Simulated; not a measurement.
# Te2W (model structure): what the settings do to the optical spectrum

How far do the settings move the optical read-outs of Te2W (model structure)? The structure is a model built here, which may or may not match a known phase.

Main program and level: unnamed code; DFT, PBE, plane-wave PAW, default files, scalar-relativistic, independent-particle optical response without local fields.

**1. The structure**

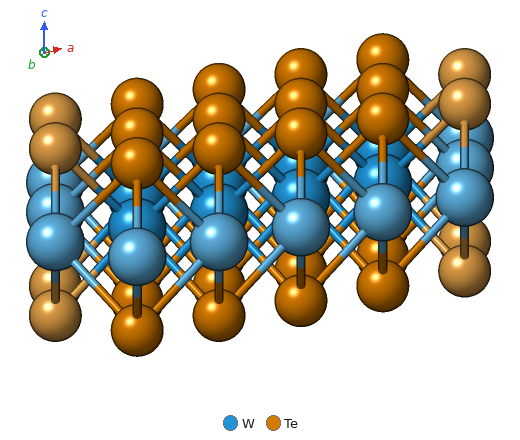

Start, viewed nearly edge on; tungsten blue, tellurium orange. 3×2×1 cells are drawn. Some periodic images of atoms are drawn too.

The cell holds 3 atoms: 1 W and 2 Te. Cell: a = 3.577 Å, b = 6.196 Å, c = 31.131 Å, α = 90.0°, β = 90.0°, γ = 30.0°. All Mo replaced by W in a single layer of Te2Mo. Vacuum lies along c. The height across the vacuum is the one that the program set for its solve, not the one typed.

**2. Relaxation**

Spectra hang on bond lengths, so the cell is first brought to its minimum.

This step: DFT, PBE, plane-wave PAW, default files, scalar-relativistic, relaxation.

Input file input.yaml:

```yaml
crystal:
  lattice:
    - [3.5771094, 0.0, 0.0]
    - [5.36566409, 3.09786761, 0.0]
    - [0.0, 0.0, 19.6051888]
  atoms:
    - { symbol: W, position: [0.0, 0.66666667, 0.5] }
    - { symbol: Te, position: [0.0, 0.0, 0.5934843] }
    - { symbol: Te, position: [0.0, 0.0, 0.4065157] }
  periodic: [true, true, false]
kpoints:
  mp_grid: { grid: [15, 15, 1] }
scf:
  occupations: { method: fermi_dirac, width: 0.05 }
hamiltonian:
  xc: pbe
  pseudopotentials: { kind: paw }
output:
  forces: true
  stress: true
relax:
  f_tol: 0.02
  max_steps: 50
  cell: {}
```

Started as:

```sh
dft run input.yaml --threads 4 --pin off --max-ram 8192MiB --backend cpu --events-out ev --progress --plain --runs-dir out
```

Numbers of over 12 decimals in the logs are rounded to 6 here.

Output:

```text
[...]
F+E_penalty+E_count = -24344.93374136 eV   max|allowed force component| = 1.552e-3 eV/Å   (the final SCF, on the basis selected at the relaxed cell)
  cell:  # Å, volume = 341.3346 Å³
    - [3.558177, 5.74294562483111e-9, 0.0]
    - [5.337266, 3.081472, 0.0]
    - [0.0, 0.0, 31.131109]
  atoms:
    - { symbol: W, position: [0.0, 0.666667, 0.314881] }
    - { symbol: Te, position: [0.0, -1.8503717214949378e-17, 0.373141] }
    - { symbol: Te, position: [0.0, -1.8503717214949378e-17, 0.256621] }
[key lines of the parts left out:]
SCF converged after 6 iterations
Free energy (F): -24344.933741 eV
Fermi energy:    -4.144393 eV
P = ½ c Tr σ = 0.0029 N/m
```

Elapsed: 25 s, on 4 threads of Arm Neoverse V2, shared host; peak memory 0.76 GiB.

With the open boundary the program solves in a cell lengthened to 31.1 Å along the normal; volumes below are of that cell.

The steps of the relaxation:

| step | energy less that of the first step (eV) | largest force component (eV/Å) | volume (Å³) |
| --- | --- | --- | --- |
| 1 | 0.0000 | 0.3613 | 344.98 |
| 2 | 0.0638 | 1.1024 | 342.27 |
| 3 | -0.0117 | 0.0348 | 341.39 |
| 4 | -0.0118 | 0.0015 | 341.33 |
| 5* | -0.0116 | 0.0016 | 341.33 |

Relaxation steps marked * repeat the geometry before them on a plane-wave basis chosen anew for their cell, so energy and pressure can jump there. Relaxation step 2 was tried and not accepted.

Forces are held to the 12 operations that the run works with; a distortion that breaks them can't arise in this run.

| cell as run | before | after | change |
| --- | --- | --- | --- |
| a (Å) | 3.577 | 3.558 | -0.5 % |
| b (Å) | 6.196 | 6.163 | -0.5 % |

The atoms that moved most (Å, along periodic axes as changes of fractional coordinates times the final cell, across vacuum about the mean position):

| atom | dx | dy | dz | length |
| --- | --- | --- | --- | --- |
| Te2 | 0.000 | 0.000 | -0.019 | 0.019 |
| Te3 | 0.000 | 0.000 | 0.019 | 0.019 |

Final coordinates:

```xyz
3
Lattice="3.5582 0.0000 0.0000 5.3373 3.0815 0.0000 0.0000 0.0000 31.1311" Properties=species:S:1:pos:R:3
W     3.5582    2.0543    9.8026
Te    0.0000    0.0000   11.6163
Te    0.0000    0.0000    7.9889
```

The relaxation ends with a largest force component of 0.0016 eV/Å.

**3. Spectrum**

The spectrum is a sum over vertical transitions between filled and empty bands at the fixed density, so many empty bands are needed.

This step: DFT, PBE, plane-wave PAW, default files, scalar-relativistic, independent-particle optical response without local fields.

Input file input.yaml:

```yaml
crystal:
  lattice:
    - [3.5581771728, 5.7e-09, 0.0]
    - [5.3372657542, 3.0814718314, 0.0]
    - [0.0, 0.0, 18.63]
  atoms:
    - { symbol: W, position: [0.0, 0.6666666667, 0.5] }
    - { symbol: Te, position: [0.0, 0.0, 0.5973538059] }
    - { symbol: Te, position: [0.0, 0.0, 0.4026461941] }
kpoints:
  mp_grid: { grid: [15, 15, 1] }
scf:
  occupations: { method: fixed }
hamiltonian:
  xc: pbe
  pseudopotentials: { kind: paw }
output:
  optics:
    e_range: [0, 10]
    de: 0.05
    sigma: 0.1
    nscf_kmesh: { grid: [27, 27, 1] }
    bands: { spectra_wanted_up_to: 10 }
```

Output:

```text
[...]
Crystal: 3 atoms, lattice volume = 204.267 Å³
Basis set: ecut = 420 eV, 3957 PW (Γ)
Bands: 28, of which v1, the nominal top of the filled ones, is band 23 counted from 1 (22 counted from 0)
[...]
k-points: 27 of 225 (time reversal used)
[...]
SCF 1 converged in 10 iterations: F = -24344.933829 eV  dr2 = 2.46e-12
[...]
SCF converged after 10 iterations
Free energy (F): -24344.933829 eV
[...]
Fermi energy:    1.756861 eV
[...]
(head of the table of spectra)
# eps_inf(xx yy zz) = 7.907227 7.907227 4.337056
# eps_inf_bands = all
# eps_inf_summed_bands(xx yy zz) = 7.840496 7.840496 4.274425
# eps_inf_completed(xx yy zz) = 7.907227 7.907227 4.337056
# k_sum = mesh_cells
# eps2_relative_error = 0.0077
# eps_inf_relative_error = 0.0038
# f_sum_n_eff(xx yy zz) = 23.911758 23.911758 24.313881 of n_electrons = 46.000000
# f_sum_n_eff_momentum_only(xx yy zz) = 17.983018 17.983018 18.270492
# n_bands = 50
# n_bands_set_by = photon_energy
# valid_up_to_ev = 13.323468
# evaluated_top_ev = 90.400000
# all_electron_strengths = true
# band_completion = completed
# lanczos_steps = 9
# wanted_up_to_ev = 10.000000
# change_inside_cells = 0.0003 (estimated)
```

Run time: 52 s. Hardware: 4 threads; peak memory 1.6 GiB; 3.4 min of CPU time.

Read-outs, printed or worked out from the files:

* static polarisability along x: 10.24 Å
* onset (0.5 % absorbance, or the direct gap if higher): 1.062 eV
* strongest absorbance peak: 3.697 eV
* peak absorbance: 24.05 %
* least direct gap on the mesh: 1.062 eV
* bands summed: 50
* spectra valid up to: 13.32 eV
* program's estimate of the k-sum error in Im epsilon: 0.77 %
* electrons in the f-sum: 23.91

The absorbance of the free sheet, E ∥ x or y has structure finer than the step of the table below, so its rows give means over 0.5 eV, whole bins alone (the curve runs from 0 to 10 eV). Peaks (eV: height): 2.00: 16.6, 3.70: 24.0, 5.35: 23.6, 8.55: 17.9.

The absorbance of the free sheet, E ∥ x or y by photon energy; means over each step:

| photon energy (eV) | absorbance of the free sheet, E ∥ x or y (%) |
| --- | --- |
| 0.5 | 0 |
| 1.0 | 1.48 |
| 1.5 | 3.87 |
| 2.0 | 13.6 |
| 2.5 | 10.9 |
| 3.0 | 16.1 |
| 3.5 | 22.5 |
| 4.0 | 20.7 |
| 4.5 | 15.5 |
| 5.0 | 16.1 |
| 5.5 | 18.8 |
| 6.0 | 8.21 |
| 6.5 | 8.91 |
| 7.0 | 9.71 |
| 7.5 | 8.80 |
| 8.0 | 13.3 |
| 8.5 | 16.3 |
| 9.0 | 15.6 |
| 9.5 | 12.8 |

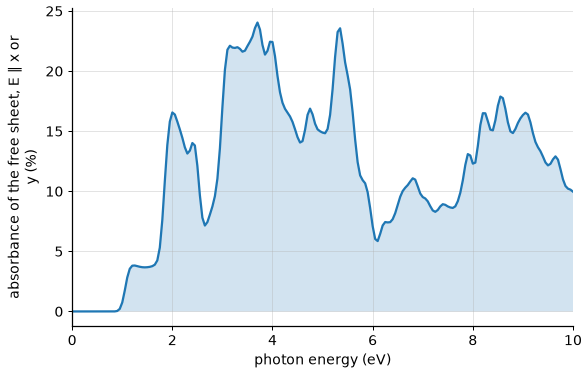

Absorbance of the free sheet, E ∥ x or y, plotted against photon energy.

**4. Open boundary along the normal**

A sheet's results per area should not hang on the cell's height; this step tests that.

input.yaml, as its differences from that of step 3:

```diff
@@ -9,2 +9,3 @@
     - { symbol: Te, position: [0.0, 0.0, 0.4026461941] }
+  periodic: [true, true, false]
 kpoints:
```

Output:

```text
[...]
Crystal: 3 atoms, lattice volume = 340.498 Å³
Basis set: ecut = 420 eV, 6565 PW (Γ)
Bands: 28, of which v1, the nominal top of the filled ones, is band 23 counted from 1 (22 counted from 0)
[...]
k-points: 27 of 225 (time reversal used)
[...]
SCF 1 converged in 11 iterations: F = -24344.933747 eV  dr2 = 1.37e-12
[...]
SCF converged after 11 iterations
Free energy (F): -24344.933747 eV
[...]
Fermi energy:    -4.680014 eV
[...]
(head of the table of spectra)
# eps_inf(xx yy zz) = 5.143711 5.143711 3.001911
# eps_inf_bands = all
# eps_inf_summed_bands(xx yy zz) = 5.105299 5.105299 2.965966
# eps_inf_completed(xx yy zz) = 5.143711 5.143711 3.001911
# k_sum = mesh_cells
# eps2_relative_error = 0.0074
# eps_inf_relative_error = 0.0038
# f_sum_n_eff(xx yy zz) = 24.167496 24.167496 24.565016 of n_electrons = 46.000000
# f_sum_n_eff_momentum_only(xx yy zz) = 18.096532 18.096532 18.385279
# n_bands = 57
# n_bands_set_by = photon_energy
# valid_up_to_ev = 13.692792
# evaluated_top_ev = 92.500000
# all_electron_strengths = true
# band_completion = completed
# lanczos_steps = 9
# wanted_up_to_ev = 10.000000
# change_inside_cells = 0.0002 (estimated)
```

The job ended after 1.8 min (4 threads; peak memory 2.4 GiB; 6.9 min of CPU time).

Read-outs, printed or worked out from the files:

```
bands summed                                        : 57
spectra valid up to                                 : 13.69 eV
program's estimate of the k-sum error in Im epsilon : 0.74 %
electrons in the f-sum                              : 24.17
```

The absorbance of the free sheet has structure finer than the step of the table below, so its rows give means over 0.5 eV, whole bins alone (the curve runs from 0 to 10 eV). Peaks (eV: height): base run 2.00: 16.6, 3.70: 24.0, 5.35: 23.6, 8.55: 17.9; open boundary along the normal 2.00: 16.6, 3.70: 24.0, 5.35: 23.6, 8.95: 16.4.

The runs together. The absorbance of the free sheet by photon energy; means over each step:

| photon energy (eV) | base run (%) | open boundary along the normal (%) |
| --- | --- | --- |
| 0.5 | 0 | 0 |
| 1.0 | 1.48 | 1.48 |
| 1.5 | 3.87 | 3.87 |
| 2.0 | 13.6 | 13.6 |
| 2.5 | 10.9 | 10.9 |
| 3.0 | 16.1 | 16.1 |
| 3.5 | 22.5 | 22.5 |
| 4.0 | 20.7 | 20.7 |
| 4.5 | 15.5 | 15.5 |
| 5.0 | 16.1 | 16.1 |
| 5.5 | 18.8 | 18.7 |
| 6.0 | 8.21 | 8.29 |
| 6.5 | 8.91 | 8.92 |
| 7.0 | 9.71 | 9.43 |
| 7.5 | 8.80 | 9.10 |
| 8.0 | 13.3 | 13.7 |
| 8.5 | 16.3 | 15.1 |
| 9.0 | 15.6 | 16.0 |
| 9.5 | 12.8 | 13.6 |

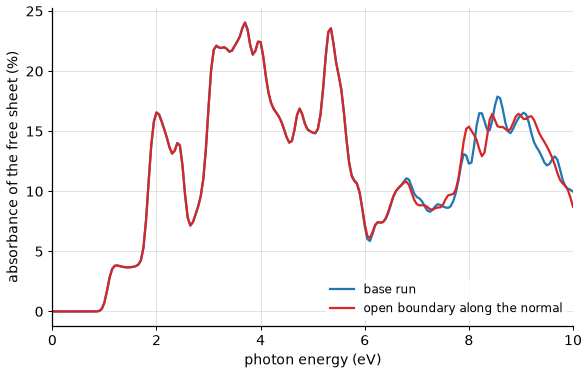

Absorbance of the free sheet against photon energy.

The static polarisability stays at 10.2 Å, the least direct gap stays at 1.06 eV, the onset stays at 1.06 eV and the strongest peak stays at 3.70 eV, at 2.1 times the base run's time.

**5. Line width, 0.3 eV**

The broadening is typed; it stands in for lifetimes and for the finite mesh, and it sets peak heights.

input.yaml, as its differences from that of step 4:

```diff
@@ -9,3 +9,2 @@
     - { symbol: Te, position: [0.0, 0.0, 0.4026461941] }
-  periodic: [true, true, false]
 kpoints:
@@ -21,3 +20,3 @@
     de: 0.05
-    sigma: 0.1
+    sigma: 0.3
     nscf_kmesh: { grid: [27, 27, 1] }
```

Output:

```text
[...]
Crystal: 3 atoms, lattice volume = 204.267 Å³
Basis set: ecut = 420 eV, 3957 PW (Γ)
Bands: 28, of which v1, the nominal top of the filled ones, is band 23 counted from 1 (22 counted from 0)
[...]
k-points: 27 of 225 (time reversal used)
[...]
SCF 1 converged in 10 iterations: F = -24344.933829 eV  dr2 = 2.46e-12
[...]
SCF converged after 10 iterations
Free energy (F): -24344.933829 eV
[...]
Fermi energy:    1.756861 eV
[...]
(head of the table of spectra)
# eps_inf(xx yy zz) = 7.961411 7.961411 4.342598
# eps_inf_bands = all
# eps_inf_summed_bands(xx yy zz) = 7.900931 7.900931 4.285375
# eps_inf_completed(xx yy zz) = 7.961411 7.961411 4.342598
# k_sum = mesh_cells
# eps2_relative_error = 0.0026
# eps_inf_relative_error = 0.0039
# f_sum_n_eff(xx yy zz) = 24.509820 24.509820 24.865974 of n_electrons = 46.000000
# f_sum_n_eff_momentum_only(xx yy zz) = 18.254129 18.254129 18.505877
# n_bands = 53
# n_bands_set_by = photon_energy
# valid_up_to_ev = 13.660211
# evaluated_top_ev = 93.600000
# all_electron_strengths = true
# band_completion = completed
# lanczos_steps = 8
# wanted_up_to_ev = 10.000000
# change_inside_cells = 0.0002 (estimated)
```

Wall time 51 s (4 threads); peak memory 1.6 GiB.

Numbers from this step:

| Quantity | Value |
| --- | --- |
| static polarisability along x | 10.32 Å |
| strongest absorbance peak | 3.654 eV |
| peak absorbance | 22.56 % |
| bands summed | 53 |
| spectra valid up to | 13.66 eV |
| program's estimate of the k-sum error in Im epsilon | 0.26 % |
| electrons in the f-sum | 24.51 |

The absorbance of the free sheet has structure finer than the step of the table below, so its rows give means over 0.5 eV, whole bins alone (the curve runs from 0 to 10 eV). Peaks (eV: height): base run 2.00: 16.6, 3.70: 24.0, 5.35: 23.6, 8.55: 17.9; line width, 0.3 eV 2.15: 14.1, 3.65: 22.6, 5.35: 19.4, 8.60: 16.2.

The runs together. Absorbance of the free sheet against photon energy; means over each step:

| photon energy (eV) | base run (%) | line width, 0.3 eV (%) |
| --- | --- | --- |
| 0.5 | 0 | 0.0334 |
| 1.0 | 1.48 | 1.42 |
| 1.5 | 3.87 | 4.76 |
| 2.0 | 13.6 | 12.2 |
| 2.5 | 10.9 | 12.0 |
| 3.0 | 16.1 | 16.0 |
| 3.5 | 22.5 | 22.1 |
| 4.0 | 20.7 | 20.6 |
| 4.5 | 15.5 | 16.1 |
| 5.0 | 16.1 | 16.8 |
| 5.5 | 18.8 | 17.5 |
| 6.0 | 8.21 | 9.41 |
| 6.5 | 8.91 | 8.85 |
| 7.0 | 9.71 | 9.61 |
| 7.5 | 8.80 | 9.31 |
| 8.0 | 13.3 | 13.0 |
| 8.5 | 16.3 | 16.0 |
| 9.0 | 15.6 | 15.5 |
| 9.5 | 12.8 | 12.9 |

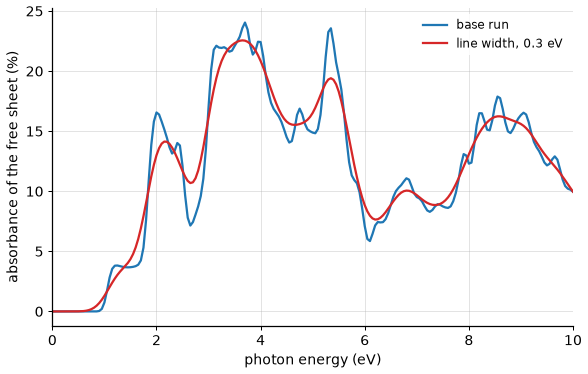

Absorbance of the free sheet, plotted against photon energy.

The static polarisability goes from 10.2 to 10.3 Å, the least direct gap stays at 1.06 eV, the onset stays at 1.06 eV and the strongest peak goes from 3.70 to 3.65 eV, at about the same cost.

**6. One more variant**

In this try the input is made faulty on purpose, to show what that does.

input.yaml, as its differences from that of step 5:

```diff
@@ -13,2 +13,3 @@
   occupations: { method: fixed }
+  max_iter: 60
 hamiltonian:
@@ -20,3 +21,3 @@
     de: 0.05
-    sigma: 0.3
+    sigma: "100 fs"
     nscf_kmesh: { grid: [27, 27, 1] }
```

Output:

```text
Error: YAML parse error: error: line 22 column 12: expected [energy], got [time] (`fs`)
  --> <input>:22:12
   |
20 |     e_range: [0, 10]
21 |     de: 0.05
22 |     sigma: "100 fs"
   |            ^ expected [energy], got [time] (`fs`)
23 |     nscf_kmesh: { grid: [27, 27, 1] }
24 |     bands: { spectra_wanted_up_to: 10 }
   |
```

Wall time 0.02 s (4 threads); peak memory 0.023 GiB.

The run ended with an error.

The program's message: “Error: YAML parse error: error: line 22 column 12: expected [energy], got [time] (`fs`)”

The change that led to it: output.optics.sigma = "100 fs".

The base run's input doesn't have this fault.

**7. Settings drawn wide**

A setting or two is moved away from the usual value to see whether the spectrum cares.

input.yaml, as its differences from that of step 6:

```diff
@@ -12,4 +12,3 @@
 scf:
-  occupations: { method: fixed }
-  max_iter: 60
+  occupations: { method: tetrahedron_uncorrected }
 hamiltonian:
@@ -21,3 +20,3 @@
     de: 0.05
-    sigma: "100 fs"
+    sigma: 0.1
     nscf_kmesh: { grid: [27, 27, 1] }
```

Output:

```text
[...]
Crystal: 3 atoms, lattice volume = 204.267 Å³
Basis set: ecut = 420 eV, 3957 PW (Γ)
Bands: 28, of which v1, the nominal top of the filled ones, is band 23 counted from 1 (22 counted from 0)
[...]
k-points: 27 of 225 (time reversal used)
[...]
SCF 1 converged in 10 iterations: F = -24344.933829 eV  dr2 = 2.32e-12
[...]
SCF converged after 10 iterations
Free energy (F): -24344.933829 eV
[...]
Fermi energy:    1.756861 eV
[...]
(head of the table of spectra)
# eps_inf(xx yy zz) = 7.907227 7.907227 4.337056
# eps_inf_bands = all
# eps_inf_summed_bands(xx yy zz) = 7.840496 7.840496 4.274425
# eps_inf_completed(xx yy zz) = 7.907227 7.907227 4.337056
# k_sum = mesh_cells
# eps2_relative_error = 0.0077
# eps_inf_relative_error = 0.0038
# f_sum_n_eff(xx yy zz) = 23.911758 23.911758 24.313880 of n_electrons = 46.000000
# f_sum_n_eff_momentum_only(xx yy zz) = 17.983018 17.983018 18.270492
# n_bands = 50
# n_bands_set_by = photon_energy
# valid_up_to_ev = 13.323466
# evaluated_top_ev = 90.400000
# all_electron_strengths = true
# band_completion = completed
# lanczos_steps = 9
# wanted_up_to_ev = 10.000000
# change_inside_cells = 0.0003 (estimated)
```

Elapsed: 52 s, on 4 threads; peak memory 1.6 GiB.

This step gave:

```
static polarisability along x                       : 10.24 Å
strongest absorbance peak                           : 3.697 eV
peak absorbance                                     : 24.05 %
bands summed                                        : 50
spectra valid up to                                 : 13.32 eV
program's estimate of the k-sum error in Im epsilon : 0.77 %
electrons in the f-sum                              : 23.91
```

The absorbance of the free sheet has structure finer than the step of the table below, so its rows give means over 0.5 eV, whole bins alone (the curve runs from 0 to 10 eV). Peaks (eV: height): base run 2.00: 16.6, 3.70: 24.0, 5.35: 23.6, 8.55: 17.9; settings drawn wide 2.00: 16.6, 3.70: 24.0, 5.35: 23.6, 8.55: 17.9.

The runs together. Absorbance of the free sheet against photon energy; means over each step:

| photon energy (eV) | base run (%) | settings drawn wide (%) |
| --- | --- | --- |
| 0.5 | 0 | 0 |
| 1.0 | 1.48 | 1.48 |
| 1.5 | 3.87 | 3.87 |
| 2.0 | 13.6 | 13.6 |
| 2.5 | 10.9 | 10.9 |
| 3.0 | 16.1 | 16.1 |
| 3.5 | 22.5 | 22.5 |
| 4.0 | 20.7 | 20.7 |
| 4.5 | 15.5 | 15.5 |
| 5.0 | 16.1 | 16.1 |
| 5.5 | 18.8 | 18.8 |
| 6.0 | 8.21 | 8.21 |
| 6.5 | 8.91 | 8.91 |
| 7.0 | 9.71 | 9.71 |
| 7.5 | 8.80 | 8.80 |
| 8.0 | 13.3 | 13.3 |
| 8.5 | 16.3 | 16.3 |
| 9.0 | 15.6 | 15.6 |
| 9.5 | 12.8 | 12.8 |

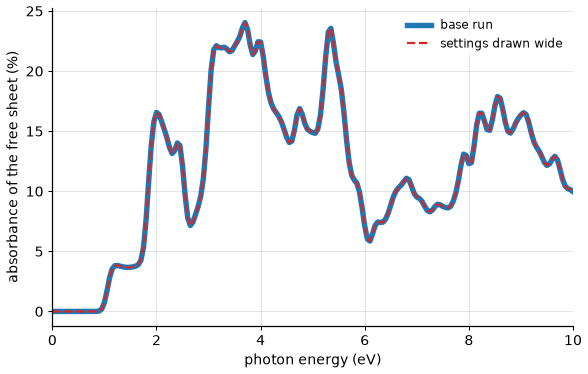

Absorbance of the free sheet against photon energy.

The static polarisability stays at 10.2 Å, the least direct gap stays at 1.06 eV, the onset stays at 1.06 eV and the strongest peak stays at 3.70 eV, at about the same cost.

(Part 1 of 2 ends here.)

[Logs are printed without paths, hosts, clocks, repeated set-up lines and the standing remarks that a program may print on its own settings, such as how far it seeks lower states.]

[Hosts, paths, dates, database ids (printed as entryN), source tags and the programs' standing remarks are cut or masked in the printed files.]
